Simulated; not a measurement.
# V_C (site 1) (0) in a 108-atom cell of SiC (P6_3mc), part 2 of 2

Wanted: the geometry of V_C (site 1) at charge 0 in SiC (P6_3mc), and the states that it brings. We take a cell of 108 host atoms with 1 C taken out.

Plane-wave PAW DFT, r2SCAN; relaxation and single points of a defect supercell.

So far. Step 2 (Relaxation, r2SCAN): Among the atoms that came to bonding distance: Si51–Si100 2.55 Å (from 2.99).

**3. Single point**

Level of this step: plane-wave PAW DFT, r2SCAN; single point of a neutral defect supercell on the structure relaxed with r2SCAN; PAW set soft_1.

The relaxed structure is kept and the sampling changed to a 2×2×2 shifted mesh. This run also reports how far each state near the gap is spread.

The sampling is now a 2×2×2 shifted mesh.

q0.point/input.yaml

```yaml
crystal:
  checkpoint: "../q0.relax.run"
  host: checkpoint
basis:
  ecutwfc: 500
  xc_grid: 2
hamiltonian:
  xc: r2scan
  pseudopotentials: { kind: paw, paw: { folder: soft_1 } }
kpoints:
  mp_grid: { grid: [2, 2, 2], shift: [0.5, 0.5, 0.5] }
scf:
  occupations: { method: fermi_dirac, width: 0.01 }
  max_iter: 100
output:
  forces: true
  eigenvalues: true
  charged_corrections:
    epsilon: [7.09, 7.09, 7.35]
    static_epsilon: [10.43, 10.43, 10.95]
    defect_position: [0.555556, 0.444444, 0.541528]
  eigenstates: { localisation: true }
  populations: true
  band_densities: [{ bands: [v1, v1] }, { bands: [c1, c1] }]
  write_density: true
  write_potential: true
  volumetric_format: npy
checkpoint:
  read: "../q0.relax.run"
  write: "../q0.point.run"
  compress: false
  write_wavefunctions: false
  write_every: 100000
```

Run with:

```
$ dft run input.yaml --threads 8 --pin off --max-ram 15073MiB --backend cpu --events-out ev --progress --plain --runs-dir out
```

Numbers of over 12 decimals in the logs are rounded to 6 here.

The log of the run:

```text
[...]
crystal.checkpoint: the structure is that of <dir>, a `relax` run, at its step 9: its result, under r2scan at a charge of 0 e; 107 atoms read, 0 with a starting moment; crystal.structure_sha256 for this input is
[...]
Crystal: 107 atoms, lattice volume = 1018.630 Å³
Basis set: ecut = 500 eV, 25889 PW (Γ), exchange–correlation on 144×144×216 points (8 copies of the dense FFT grid, shifted against one another)
Bands: 321, of which v1, the nominal top of the filled ones, is band 214 counted from 1 (213 counted from 0)
Symmetry: 1 space group operations
[...]
k-points: 4 of 8 (time reversal used)
[...]
SCF iter   6: F=-47868.703230 eV  HF=-47868.703230 eV  |F-HF|=2.76e-10  |Δ(HF+E_count)|=   5.90e-7  Δρ=2.55e-6  dr2=6.91e-8  dr2_τ=5.61e-9  ethr=2.34e-11  ⟨swp⟩=14.2  Hψ=11461  notcnv=0
SCF 1 converged in 6 iterations: F = -47868.703230 eV  dr2 = 6.91e-8
[...]
SCF converged after 6 iterations
Free energy (F): -47868.703230 eV
[...]
Internal energy: -47868.703230 eV  (E = F + TS)
E sigma→0 (E₀):  -47868.703230 eV
Fermi energy:    12.325577 eV
[...]
--- Forces (eV/Å), atoms counted from 1 ---
  atom   1  Si     0.05905482    -0.02058982     0.05914458
  atom   2  Si    -0.01908570     0.04727587     0.00530025
  [... 20 atoms left out ...]
  atom  23  C     -0.02108700    -0.01775788    -0.05315205
  [... 21 atoms left out ...]
  atom  45  C     -0.03368333    -0.02005412    -0.03942969
  [... 5 atoms left out ...]
  atom  51  Si    -0.19998900    -0.00488695     0.19878086
  [... 1 atom left out ...]
  atom  53  Si    -0.03016263     0.11886836    -0.10691359
  [... 16 atoms left out ...]
  atom  70  C     -0.04271640     0.04960084    -0.03864492
  [... 17 atoms left out ...]
  atom  88  Si     0.13120964     0.05126752    -0.22649045
  [... 2 atoms left out ...]
  atom  91  C      0.17677375    -0.08060829    -0.13251300
  [... 2 atoms left out ...]
  atom  94  C      0.01286823     0.03733145     0.01280411
  [... 5 atoms left out ...]
  atom 100  Si    -0.12968370    -0.06450618    -0.06186183
  [... 2 atoms left out ...]
  atom 103  C      0.06218769     0.02009308    -0.02630094
  [... 4 atoms left out ...]
  max |Σ_I F_I| component: 4.56e-2 eV/Å
--- Band table (eV) ---
[...]
[... further k-points left out ...]
--- Löwdin populations: 107 sites ---
  site symbol       q [e]
     0     Si      2.8719
     1     Si      2.8686
  [... 20 atoms left out ...]
    22      C      4.9747
  [... 21 atoms left out ...]
    44      C      4.9774
  [... 5 atoms left out ...]
    50     Si      3.2249
  [... 1 atom left out ...]
    52     Si      3.2157
  [... 16 atoms left out ...]
    69      C      5.0160
  [... 17 atoms left out ...]
    87     Si      3.2063
  [... 2 atoms left out ...]
    90      C      5.0231
  [... 2 atoms left out ...]
    93      C      4.9739
  [... 5 atoms left out ...]
    99     Si      3.2177
  [... 2 atoms left out ...]
   102      C      4.9912
  [... 4 atoms left out ...]
  spilling = 0.010700 (of n_electrons = 428.000000)
--- Band densities, each state counted as filled ---
  window                                       electrons  max residual (eV)  cut levels
  bands: [v1, v1]                               2.000000             3.5e-9           0
  bands: [c1, c1]                               2.000000             4.9e-4           0
```

It took 80 s on 8 threads of Arm Neoverse V2, shared host; peak memory 7.4 GiB; 10 min of CPU time.

The column dr2 measures how far the density is from self-consistency, as an energy; F and HF (Harris–Foulkes) agree once it is small.

Under r2SCAN at a 2×2×2 shifted mesh the largest force component on this structure is 0.23 eV/Å, so it isn't at rest in these settings.

From eigenstates.tsv, first k-point; energies on the run's zero. The participation number counts the atoms that a state is spread over, of 107; bands count from 0.

```tsv
spin	band	energy (eV)	occupation	participation	largest share on	share
both	208	9.827	2.00	71.8	C105	0.03
both	209	9.959	2.00	71.1	C8	0.04
both	210	10.011	2.00	70.1	C24	0.03
both	211	10.076	2.00	71.0	C78	0.03
both	212	10.200	2.00	77.0	C34	0.02
both	213	11.388	2.00	13.8	Si53	0.14
both	214	12.880	0.00	14.9	Si88	0.16
both	215	13.194	0.00	22.5	Si51	0.12
both	216	13.441	0.00	92.5	Si88	0.03
both	217	13.558	0.00	92.5	Si51	0.03
both	218	13.732	0.00	83.7	Si51	0.03
```

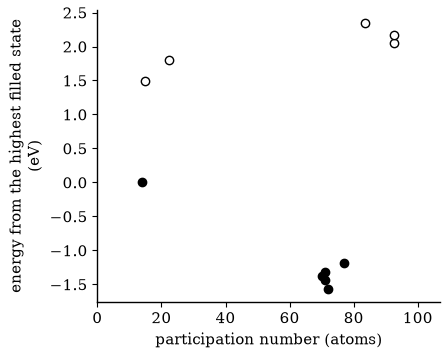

States next to the filling edge at the first k-point: energy against spread. Filled marks are occupied, open marks empty.

Under r2SCAN at the first k-point of a 2×2×2 shifted mesh, the highest filled state is spread over 14 of 107 atoms, and the lowest empty one, 1.49 eV above it, is spread over 15 of 107 atoms.

Löwdin populations of the atoms near the centre, and their excess over far atoms of the same element, which can also hold differences between inequivalent host sites (the log counts sites from 0):

```tsv
atom	distance from the centre (Å)	electrons	excess
Si100	1.72	3.218	0.333
Si51	1.73	3.225	0.341
Si88	1.73	3.206	0.322
Si53	1.78	3.216	0.331
C45	2.82	4.977	-0.053
C103	2.83	4.991	-0.040
C94	2.87	4.974	-0.057
C23	2.89	4.975	-0.056
```

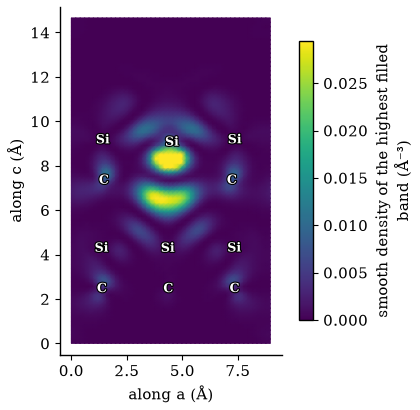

Smooth density of the highest filled band in the ac plane at fractional y = 0.444, through the centre, with atoms of Si and C within 0.45 Å of it.

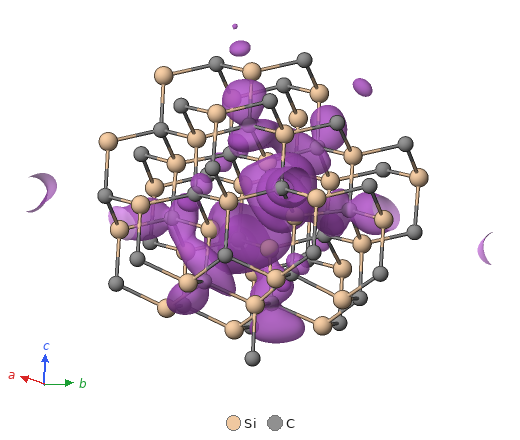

Surface of smooth density of the highest filled band = 0.0093 Å⁻³, which holds about 70 % of the integral of its size. Atoms within 5.5 Å of the centre are drawn.

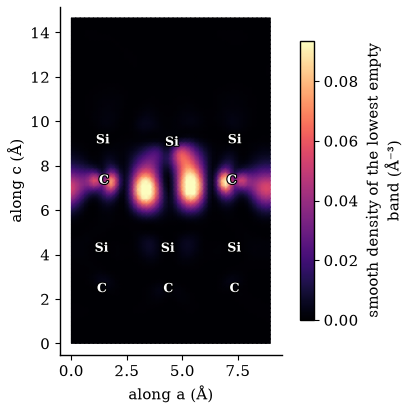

Smooth density of the lowest empty band in the ac plane at fractional y = 0.444, through the centre, with atoms of Si and C within 0.45 Å of it.

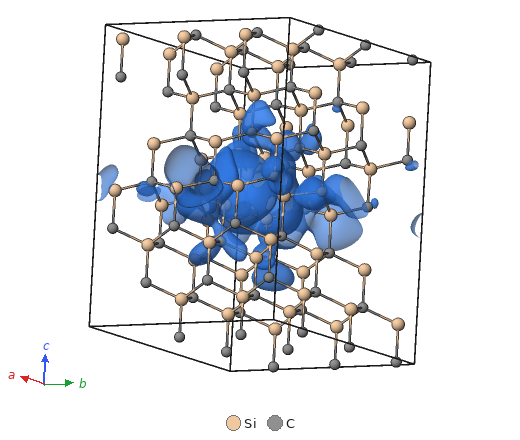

Surface of smooth density of the lowest empty band = 0.0043 Å⁻³, which holds about 70 % of the integral of its size. Bonds to atoms that aren't drawn are left out.

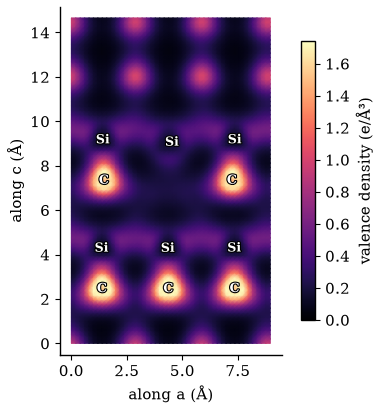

Valence density in the ac plane at fractional y = 0.444, through the centre, with atoms of Si and C within 0.45 Å of it. It is the smooth field of the valence electrons, not physical close to the nuclei.

**4. Summary of results**

```json
{"charge": "0", "total moment": "none, the run has no spin polarisation", "energy gained in the first finished relaxation of this state as set up": "5.53 eV, from the randomly displaced start", "largest displacement from the ideal sites": "0.26 Å", "atoms nearest to the centre": "Si 1.72, Si 1.73, Si 1.73, Si 1.78, C 2.82, C 2.83, C 2.87, C 2.89 Å", "highest filled state at the first k-point": "spread over 14 of 107 atoms", "lowest empty state at the first k-point": "1.49 eV above it, spread over 15 of 107 atoms"}
```

What this shows: At charge 0 the cell relaxes by 5.53 eV from its start (a figure that depends in part on that start) in its first finished relaxation; after the last one (r2SCAN) atoms stand up to 0.26 Å from the ideal sites; at the first k-point the highest filled state is spread over 14 of 107 atoms and the lowest empty one lies 1.49 eV above it. place-levels (r2SCAN) holds charge 0 at 0 μB, and puts (+1/0) at 1.34 eV and (0/−1) at 2.40 eV above the valence top, with a gap of 2.36 eV. The energy fell by 5.533 eV from the randomly displaced start; against the sites as typed, Si51 ends farthest off, by 0.26 Å, once the mean shift is taken out. Limits: the images are only 9.0 Å apart; r2SCAN makes the gap too small and tends to spread out bound carriers; force components of up to 0.23 eV/Å remain in a run at the final settings.

[Logs are printed without paths, hosts, clocks, repeated set-up lines and the standing remarks that a program may print on its own settings, such as how far it seeks lower states.]

[Hosts, paths, dates, database ids (printed as entryN), source tags and the programs' standing remarks are cut or masked in the printed files.]

[A defect's name tells the site on which it was built; relaxed atoms can leave that site.]

[For some hosts the program warned that the k-mesh of the response run may be too coarse for force constants and the static dielectric constant; such warnings are not shown here.]
